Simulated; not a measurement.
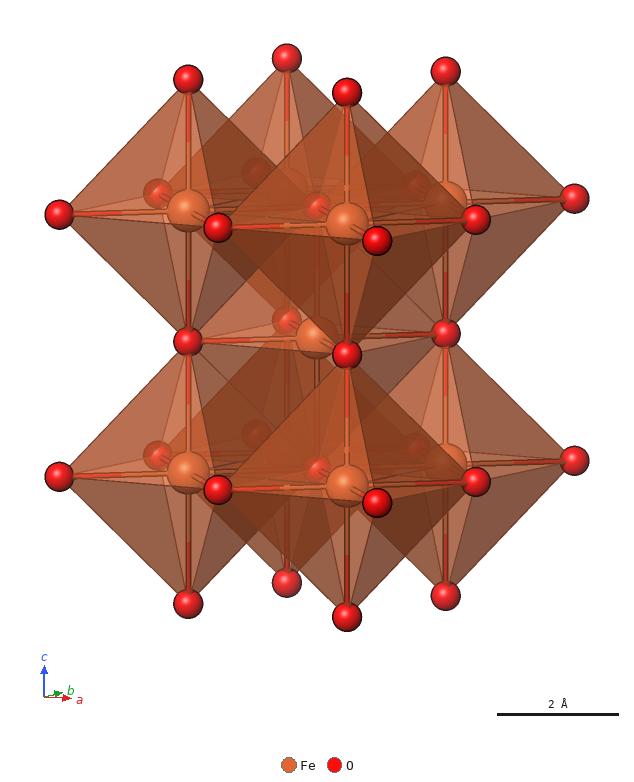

*The structure (polyhedral view of the cell of the calculation, seen at an oblique angle; polyhedra are completed across the faces of the cell).*

FeO: single-point calculation

The run: single-point calculation of FeO (Fm-3m, 4 atoms in the cell). Method and program: DFT PBE+U, scalar-relativistic, plane waves, PAW, Ueff = 4 eV on Fe d, spin-polarised.

The structure derives from an entry of the Crystallography Open Database. Figures and captions count atoms from 1; the log counts them from 0 in places.

## Input file
```yaml
crystal:
  lattice:
    - [0.0, 2.2025485815, -2.2025485815]
    - [0.0, 2.2025485815, 2.2025485815]
    - [4.405097163, 0.0, 0.0]
  atoms:
    - { symbol: Fe, position: [0.0, 0.0, 0.0], spin: 4.0 }
    - { symbol: O, position: [0.0, 1.0, 0.5] }
    - { symbol: Fe, position: [0.5, 0.5, 0.5], spin: -4.0 }
    - { symbol: O, position: [0.5, 1.5, 1.0] }
basis:
  ecutwfc: 420
  ecutrho_ratio: 4
kpoints:
  mp_grid: { grid: [8, 8, 6] }
hamiltonian:
  xc: pbe
  hubbard: { sites: [{ species: Fe, l: d, u_eff: 4.0 }] }
  pseudopotentials: { kind: paw, frozen_core: stored }
scf:
  occupations: { method: gaussian, width: 0.05 }
  lower_state_search: "off"
output:
  forces: true
  stress: true
  eigenvalues: true
  populations: true
  hubbard: { sites: [{ species: Fe, l: d }] }
magnetization:
  spin_polarized: true
checkpoint:
  read: start.run
  write: ck
  compress: false
  write_wavefunctions: false
  write_every: 100000
```

Command:
```bash
dft run input.yaml --threads 1 --pin off --max-ram 2560MiB --backend cpu --events-out ev --progress --plain --runs-dir out
```

## The program's output
```
checkpoint.read: the saved state is not known to keep all of this run's symmetry; the run is made under 2 of its 16 symmetry operations, on 196 k-points of its mesh in the place of 60
Fe: projections on atomic orbitals take those of the free atom [Ne] 3s2 3p6 3d6 4s2, of charge +0.00 (hamiltonian.pseudopotentials.projection_atoms); the dataset's partial waves leave at most 1.1e-6 of an orbital's norm unspanned inside its sphere
O: projections on atomic orbitals take those of the free atom [He] 2s2 2p4, of charge +0.00 (hamiltonian.pseudopotentials.projection_atoms); the dataset's partial waves leave at most 1.9e-8 of an orbital's norm unspanned inside its sphere
Engine: dft, x86_64-unknown-linux-gnu
Pseudopotentials: kind: paw
Pseudopotential: Fe, paw, valence charge 16, recommended cutoff 420 eV (normal), Fe.paw
Pseudopotential: O, paw, valence charge 6, recommended cutoff 420 eV (normal), O.paw
Functional definition: PBE
  parameter kappa = 0.804
  parameter beta = 0.06672455060314922
  exchange = pbe_x(kappa = kappa, mu = beta*pi^2/3)
  correlation = pbe_c(beta = beta)
Crystal: 4 atoms, lattice volume = 42.740 Å³
Basis set: ecut = 420 eV, 855 PW (Γ), exchange–correlation on 48×48×60 points (8 copies of the dense FFT grid, shifted against one another)
Bands: 32, of which v1, the nominal top of the filled ones, is band 22 counted from 1 (21 counted from 0)
Symmetry: 2 space group operations
k-points: 196 of 384
Non-local potential: Fe, projectors of the file, l = 0: 3, l = 1: 2, l = 2: 3, l = 3: 1
Non-local potential: O, projectors of the file, l = 0: 2, l = 1: 2, l = 2: 1
PAW form: soft (Blöchl's): semilocal exchange-correlation on the pseudo side does not see the compensation charge
PAW one-centre angular grid: Fe, 590 points (default); XC on 64 Gauss nodes
PAW one-centre angular grid: O, 110 points (default); XC on 64 Gauss nodes
Initial density: read from a saved state, or passed on in memory by an earlier SCF of this step, an earlier step, the calling program or the single point that the run made first
Stability of the state it starts from, as read at its close in the collinear treatment: could not be told (lowest Ritz value 0.034 of the free energy's curvature over one without interaction, by its minimisation under the symmetry group of the SCF that read it); nothing settles its magnetic order
Starting moments: Σ|m| = 8 μB on 2 of 4 sites; this step starts from the density that it was given
Initial wavefunctions: pseudopotential atomic-orbital guess
Functional: x = pbe(κ = 0.804, μ = 0.2195149727645171), c = pbe(β = 0.06672455060314922)
iter 1 solved again at ethr=2.47e-8 eV; its pass at ethr=3.10e-3 eV (dr2=1.09e-5 eV) is discarded
SCF iter   1: F=—  HF=-10092.022765 eV  |F-HF|=—  |Δ(HF+E_count)|=         —  Δρ=1.30e-4 (↑1.30e-4 ↓1.29e-4)  dr2=1.69e-5  dr2_m=2.78e-6  M=0.000 μB ∫|m|=7.704 μB  β_m=0.30  ethr=2.47e-8  ⟨swp⟩=3.0  Hψ=79675  notcnv=0
preconditioner: auto → none  [insulator: Δε(μ)=0.951 eV  Ē_g=12.952 eV  σ=0.050 eV  W_gap=1.00  n_scr=14 (ndim 8)  ℏωp=30.1 eV  f_vac=0.000  D(μ)=0.00/eV (n_scr^D=0)  ε∞_Penn≈6.4]
SCF iter   2: F=—  HF=-10092.022763 eV  |F-HF|=—  |Δ(HF+E_count)|=   2.48e-6  Δρ=7.91e-5 (↑7.91e-5 ↓7.90e-5)  dr2=9.73e-7  dr2_m=1.72e-6  M=0.000 μB ∫|m|=7.704 μB  β_m=0.32  ethr=2.47e-8  ⟨swp⟩=2.0  Hψ=17700  notcnv=0
SCF iter   3: F=—  HF=-10092.022763 eV  |F-HF|=—  |Δ(HF+E_count)|=   5.51e-7  Δρ=5.57e-5 (↑5.57e-5 ↓5.55e-5)  dr2=3.40e-7  dr2_m=1.00e-6  M=0.000 μB ∫|m|=7.704 μB  β_m=0.58  ethr=2.27e-10  ⟨swp⟩=5.3  Hψ=49750  notcnv=0
SCF iter   4: F=-10092.022764 eV  HF=-10092.022764 eV  |F-HF|=5.15e-8  |Δ(HF+E_count)|=   9.47e-7  Δρ=1.52e-5 (↑1.47e-5 ↓1.52e-5)  dr2=8.23e-8  dr2_m=5.30e-8  M=0.000 μB ∫|m|=7.704 μB  ethr=2.27e-10  ⟨swp⟩=2.9  Hψ=41334  notcnv=0
SCF 1 converged in 4 iterations: F = -10092.022764 eV  dr2 = 8.23e-8
  greatest PAW one-centre occupation: 1.005 electrons in one spin orbital (limit 2), on the Fe atom at site 0 (counted from 0), in its partial waves of l = 1
SCF converged after 4 iterations
Magnetization: 0.0000 μB (22.0000 up, 22.0000 down)
Absolute magnetization: 7.7042 μB (∫|ρ↑−ρ↓|, with the PAW one-centre terms)
Spin contamination: 3.9943 ħ² per cell (⟨S²⟩ above its minimum at these occupations)
Per-site moments (μB) at R_I (Å): [(3.498850360990211, 0.90855128986875), (-0.05519032330697272, 0.90855128986875), (-3.4988508314687943, 0.90855128986875), (0.05519071143032368, 0.90855128986875)]
Free energy (F): -10092.022764 eV
Harris-Foulkes:  -10092.022764 eV  (|F-HF|=5.15e-8)
Internal energy: -10092.022764 eV  (E = F + TS)
E sigma→0 (E₀):  -10092.022764 eV
Fermi energy:    13.055260 eV
--- Per-component energies (eV) ---
  E_band       = -600.321230
  E_kinetic    = 1025.883019
  E_local      = -5371.818073  (includes V_loc(G=0)·N_el)
  E_nonlocal   = 562.412077
  E_hartree    = 2185.952195
  E_xc         = -374.778547
  E_vxc        = -480.372383  (∫ρ·V_xc dr)
  E_hubbard    = 1.134044  (on-site DFT+U / exact-exchange correction)
  E_vhub       = -22.722613  (the Hubbard potential's part of the band-sum identity)
  E_paw        = -3060.592053  (= ΣΔE_a)
  E_vpaw       = -685.641219  (= ΣTr[D̂ρ^β])
  E_aug_tail   = 0.007289  (compensation charges beyond the density's cutoff)
  E_ewald      = -5060.222715
  E_smearing   = -0.000000  (= −TS)
  E_closure    = -0.000000  (closes the sum)
  Σ components = -10092.022764   (vs F -10092.022764, Δ=0.00e0)
--- Forces (eV/Å), atoms counted from 1 ---
  atom   1  Fe     0.00000000     0.00000000     0.00000000
  atom   2  O      0.00000000     0.00000000     0.00000000
  atom   3  Fe     0.00000000     0.00000000     0.00000000
  atom   4  O      0.00000000     0.00000000     0.00000000
  max |Σ_I F_I| component: 0.00e0 eV/Å
--- Stress (GPa, compression-positive) ---
       -1.071668      -1.467446       1.467390
       -1.467634       1.121811       0.056012
        1.467591       0.056009       1.121340
  P = ⅓ Tr σ = 0.3905 GPa (3.905 kbar)
--- Band table (eV; the first three rows and the last of 392) ---
  k-point 0 ↑: bands = ["-76.5748", "-72.3095", "-43.7253", "-42.0688", "-42.0371", "-38.8410", "-38.2547", "-38.2393", "-6.3655", "-5.3325", "6.8279", "6.8999", "7.3033", "7.8308", "8.2928", "8.7480", "9.1688", "9.2090", "10.2807", "10.3234", "10.3368", "10.6385", "13.5309", "14.8777", "15.1602", "15.3172", "16.3105", "18.9213", "22.1111", "24.3918", "27.7055", "27.8881"]
  k-point 1 ↑: bands = ["-76.5749", "-72.3095", "-43.7253", "-42.0688", "-42.0371", "-38.8410", "-38.2547", "-38.2393", "-6.2839", "-5.3794", "6.4975", "6.8941", "7.2582", "7.8902", "8.2425", "8.5983", "9.2069", "9.3674", "10.0366", "10.2596", "10.3478", "10.7459", "14.1969", "14.9141", "15.1940", "15.4522", "16.3547", "18.9938", "22.2618", "24.4744", "27.4363", "27.6533"]
  k-point 2 ↑: bands = ["-76.5750", "-72.3093", "-43.7253", "-42.0688", "-42.0371", "-38.8412", "-38.2549", "-38.2394", "-6.0714", "-5.5222", "6.0442", "6.8801", "7.1656", "7.7773", "8.0549", "8.4270", "9.2338", "9.5382", "9.9221", "10.2508", "10.4035", "10.8711", "14.9898", "15.0660", "15.2518", "16.0185", "16.5330", "18.8427", "23.1349", "24.7154", "26.3598", "27.5113"]
  k-point 195 ↓: bands = ["-76.5725", "-72.3064", "-43.7327", "-42.0826", "-42.0485", "-38.8509", "-38.2714", "-38.2554", "-5.4012", "-5.0580", "6.1422", "6.3589", "6.5667", "7.4008", "7.6986", "8.3881", "8.5327", "8.5461", "9.1950", "9.8830", "10.6477", "11.6245", "15.0903", "15.7539", "15.9914", "16.7410", "20.2759", "21.6783", "22.3686", "22.4578", "22.5057", "22.5786"]
Occupation matrices written to [file]
--- Löwdin populations: 4 sites ---
  site symbol       q [e]    m [muB]
     0     Fe     14.7798     3.7245
     1      O      7.0920    -0.0757
     2     Fe     14.7798    -3.7245
     3      O      7.0920     0.0757
  spilling = 0.005827 (of n_electrons = 44.000000)
--- Occupation matrices: 2 shells (run DFT+U table (all-electron-ortho-atomic); ε = 1.01e-2) ---
  Fe0 d_3D: site group Oh (m-3m); on the run's cell D4h (4/mmm)
  Fe0 d_3D up     Tr n = 4.9832  λ = 0.995 0.995 0.996 0.998 0.999  [5× z2 0.20 (T2g 0.60) T2g(0.60)/Eg(0.40)]
  Fe0 d_3D dn     Tr n = 1.2645  λ = 0.036 0.039 0.096 0.107 0.987  [2× xz 0.49 (T2g 0.99) T2g(0.99)/Eg(0.73) | x2-y2 0.85 (Eg 0.98) Eg(0.98)/B2g(0.61) | z2 0.86 (Eg 1.00) Eg(1.00)/A1g(0.62) | xy 0.53 (T2g 1.00) T2g(1.00)/Eg(0.53)]
  Fe2 d_3D: site group Oh (m-3m); on the run's cell D4h (4/mmm)
  Fe2 d_3D up     Tr n = 1.2645  λ = 0.036 0.039 0.096 0.107 0.987  [2× xy 0.49 (T2g 0.99) T2g(0.99)/Eg(0.73) | z2 0.97 (Eg 0.98) Eg(0.98)/B2g(0.61) | x2-y2 0.98 (Eg 1.00) Eg(1.00)/A1g(0.62) | xz 0.53 (T2g 1.00) T2g(1.00)/Eg(0.53)]
  Fe2 d_3D dn     Tr n = 4.9832  λ = 0.995 0.995 0.996 0.998 0.999  [5× z2 0.20 (T2g 0.60) T2g(0.60)/Eg(0.40)]
  Tr n, λ and their labels are of the run-group-symmetrised matrices; stabiliser: 4 of 64 elements of G0×{1,Θ} (closed), max defect 1.0e-4 at τ = 2.1e-3
```

## File populations.tsv
```
# site	symbol	l	j	q_up	q_dn
# orbitals = lowdin
# n_electrons = 44.000000
# spilling = 0.005827
# projection_atom_Fe: [Ne] 3s2 3p6 3d6 4s2
# projection_atom_O: [He] 2s2 2p4
0	Fe	0_3S	-	0.996705	0.997107
0	Fe	0_4S	-	0.271440	0.233485
0	Fe	1_3P	-	2.999012	2.998763
0	Fe	2_3D	-	4.984985	1.298293
1	O	0_2S	-	0.920902	0.933106
1	O	1_2P	-	2.587262	2.650754
2	Fe	0_3S	-	0.997107	0.996705
2	Fe	0_4S	-	0.233485	0.271440
2	Fe	1_3P	-	2.998763	2.999012
2	Fe	2_3D	-	1.298293	4.984985
3	O	0_2S	-	0.933106	0.920902
3	O	1_2P	-	2.650756	2.587264
```

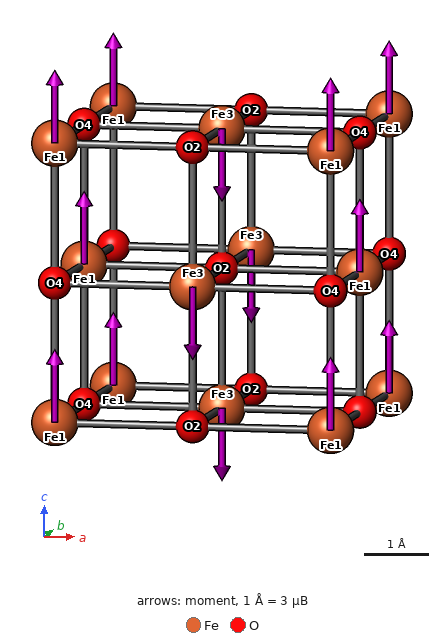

*Magnetic moments of the sites as pink arrows (ball-and-stick view of the cell 2 times as large as that of the calculation, set on its symmetry axes, seen slightly off an axis; atoms are numbered from 1 in the order of the input); small moments hardly show. The run is collinear, so the axis drawn is arbitrary.*

Site moments: Fe3 (−3.50 μB); Fe1 (3.50 μB); O4 (0.06 μB); O2 (−0.06 μB). They are counted near the atoms and needn't add up to the moment of the cell.

## Summary

```json
{"quantity": "outcome", "value": "converged"}
{"quantity": "space group (tolerance 0.01 Å)", "value": "Fm-3m (225)"}
{"quantity": "electrons treated", "value": "44"}
{"quantity": "free energy", "value": "−10092.0228 eV"}
{"quantity": "Fermi energy", "value": "13.055 eV"}
{"quantity": "gap on the k-point mesh", "value": "0.95 eV"}
{"quantity": "net moment of the cell", "value": "0.00 μB"}
{"quantity": "integrated absolute moment", "value": "7.70 μB"}
{"quantity": "pressure", "value": "0.39 GPa"}
{"quantity": "largest force (length of the vector), held atoms and coordinates included", "value": "under 0.001 eV/Å"}
{"quantity": "hardware", "value": "1 thread of Intel Xeon @ 2.50GHz (Skylake/Cascade Lake), 64 GiB of memory available, shared host"}
{"quantity": "wall time", "value": "39 s"}
{"quantity": "peak memory", "value": "0.79 GiB"}
```

## Notes

Warnings of the run: the state was not tested for a lower one.
